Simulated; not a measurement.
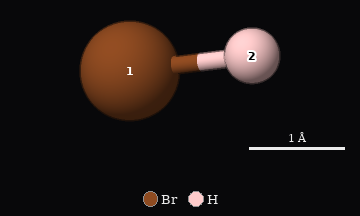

**Figure 1.** The structure as given in the input (ball-and-stick view, seen at a tilt; atoms are numbered from 1 in the order of the input). Bond lengths as drawn: Br–H 1.42 Å.

## HBr: geometry relaxation

- system: HBr
- method: RKS PBE0-D4/def2-TZVP

Figures and captions count atoms from 1; the log counts them from 0 in places.

Input:
```yaml
crystal:
  periodic: [false, false, false]
  atoms:
    - {symbol: Br, position_ang: [0.348672, -0.682749, -2.044797]}
    - {symbol: H, position_ang: [-0.446152, 0.476432, -2.256326]}
basis:
  gaussian: {orbitals: def2-TZVP}
hamiltonian: {xc: pbe0, dispersion: d4}
relax: {f_tol: 0.005, max_steps: 200}
```

Run as:
```bash
dft run in.yaml --threads 4 --pin off --events-out ev --progress --plain --max-ram 9574MiB
```

The program's output:
```
Functional definition: PBE0
  name "PBE0"
  cite "Adamo & Barone, J. Chem. Phys. 110, 6158 (1999) doi:10.1063/1.478522"
  cite "Perdew, Burke & Ernzerhof, Phys. Rev. Lett. 77, 3865 (1996) doi:10.1103/PhysRevLett.77.3865"
  parent pbe
  parameter a = 0.25
  parameter kappa = 0.804
  parameter beta = 0.06672455060314922
  exchange = (1 - a)*pbe_x(kappa = kappa, mu = beta*pi^2/3) + a*exact_x
  correlation = pbe_c(beta = beta)
457 factors; their error is unknown
mean field evaluation 1: about -70054.0305 eV, gradient 6.5e0 eV
mean field evaluation 2: about -70054.0964 eV, gradient 3.5e0 eV
mean field evaluation 4: about -70054.1317 eV, gradient 7.0e-2 eV
mean field evaluation 8: about -70054.5728 eV, gradient 8.0e-3 eV
mean field -70054.57277386 eV, -2574.4580647446 hartree, gradient 2.1e-5 eV, S^2 0.000000; 0 other end points of the search recorded, 0 dependent functions left out
the calculation of the forces begins
reference -70054.57279114 eV, -2574.4580653795 hartree; 18, 18 occupied and 36, 36 virtual orbitals, 457 factors
relax step   1: F+E_penalty+E_count = -70054.57829344 eV  Δ(F+E_penalty+E_count) = +0.000e0 eV  max|allowed force component| = 1.666e-2 eV/Å  Δτ_max = 0.0000 Å  (23 SCF iters, accepted)
these checks for a lower state are left out or cut short: starts, cluster_reference, orbital_swaps, neighbouring_geometries, increment
457 factors; their error is unknown
mean field evaluation 16: about -70054.1322 eV, gradient 1.2e-4 eV
mean field -70054.57278185 eV, -2574.4580650379 hartree, gradient 9.1e-6 eV, S^2 0.000000; 0 other end points of the search recorded, 0 dependent functions left out
the calculation of the forces begins
reference -70054.57279912 eV, -2574.4580656728 hartree; 18, 18 occupied and 36, 36 virtual orbitals, 457 factors
relax step   2: F+E_penalty+E_count = -70054.57830121 eV  Δ(F+E_penalty+E_count) = -7.769e-6 eV  max|allowed force component| = 3.029e-3 eV/Å  Δτ_max = 0.0003 Å  (29 SCF iters, accepted)
457 factors; their error is unknown
mean field evaluation 32: about -70054.1303 eV, gradient 1.6e0 eV
mean field -70054.57278185 eV, -2574.4580650379 hartree, gradient 9.1e-6 eV, S^2 0.000000; 1 other end points of the search recorded, 0 dependent functions left out
the calculation of the forces begins
reference -70054.57279912 eV, -2574.4580656728 hartree; 18, 18 occupied and 36, 36 virtual orbitals, 457 factors
Total energy: -70054.57831849 eV, -2574.4582685058 hartree
Atom 0 at     0.348492    -0.682487    -2.044845 Å, force    -0.002077     0.003029    -0.000553 eV/Å
Atom 1 at    -0.445972     0.476170    -2.256278 Å, force     0.002077    -0.003029     0.000553 eV/Å
Dipole moment:    -0.110923     0.161771    -0.029520 e Å
```

Trajectory as extended XYZ (Å, eV, eV/Å), 2 frames, from step=1 to step=2:
```
2
Properties=species:S:1:pos:R:3:forces:R:3 step=1 energy=-70054.57829
Br    0.3487   -0.6827   -2.0448   -0.0114   0.0167  -0.0030
H    -0.4462    0.4764   -2.2563    0.0114  -0.0167   0.0030
2
Properties=species:S:1:pos:R:3:forces:R:3 step=2 energy=-70054.57830
Br    0.3485   -0.6825   -2.0448   -0.0021   0.0030  -0.0006
H    -0.4460    0.4762   -2.2563    0.0021  -0.0030   0.0006
```

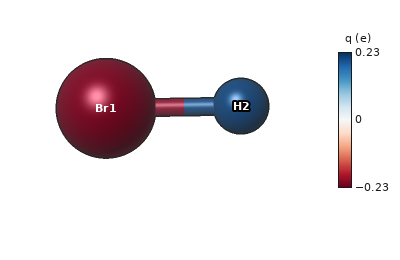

**Figure 2.** Mulliken charges, as the colour of each atom (ball-and-stick view, seen at a tilt; atoms are numbered from 1 in the order of the input; Mulliken charges depend strongly on the basis). By element: Br −0.22 and H +0.22 e.

Results in brief:

| quantity | value |
| --- | --- |
| outcome | converged |
| total energy | −70054.5783 eV |
| mean-field energy | −70054.5728 eV |
| dispersion energy | −0.0055 eV |
| SCF solution under orbital rotations | stable |
| largest force (length of the vector) at the end | 0.004 eV/Å |
| dipole moment | 0.95 D |
| hardware | 4 threads of Arm Neoverse V1, 23 GiB of memory available, shared host |
| wall time | 0.81 s (CPU time 2.4 s) |
| peak memory | 0.4 GiB |
